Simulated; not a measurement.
# What a zero-field muon signal says of the site in LuPO4

Positive muons stop in LuPO4. The zero-field polarisation below is simulated for a site relaxed by PBE, from the dipoles of the nearest spin-1/2 nuclei alone.

Zero field, powder, muon with the nuclei of the cluster table alone, static positions. The muon polarisation, P(t) by time:

| time (μs) | muon polarisation, P(t) |
| --- | --- |
| 0 | 1 |
| 1 | 0.980 |
| 2 | 0.921 |
| 3 | 0.830 |
| 4 | 0.714 |
| 5 | 0.586 |
| 6 | 0.458 |
| 7 | 0.341 |
| 8 | 0.246 |
| 9 | 0.181 |
| 10 | 0.152 |
| 11 | 0.158 |
| 12 | 0.198 |
| 13 | 0.266 |
| 14 | 0.354 |
| 15 | 0.450 |

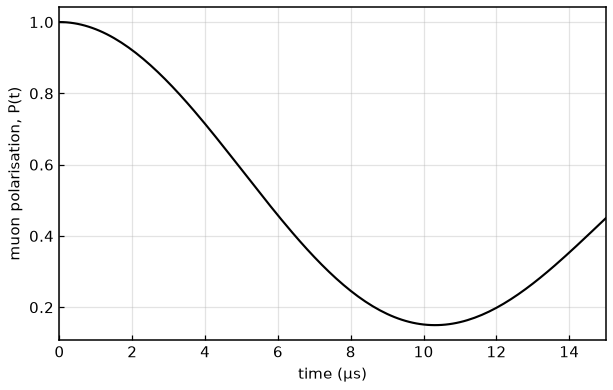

Muon polarisation, P(t), plotted against time.

**Question.** Which nuclei are coupled to the muon, and how far away are they?

The cluster is ³¹P at 1.89 Å and ³¹P at 1.90 Å. The muon's nearest atoms: O 1.06 Å, O 1.35 Å, P 1.89 Å, P 1.90 Å. Other geometries may fit nearly as well.

Run time: 51 s on 4 threads of Arm Neoverse V1, shared host (relaxation of atoms, PBE, Lu2P2HO8, 13 atoms, charge +1, k-mesh 3×3×2, cutoff 420 eV).

[Hosts, paths, dates, database ids (printed as entryN), source tags and the programs' standing remarks are cut or masked in the printed files.]
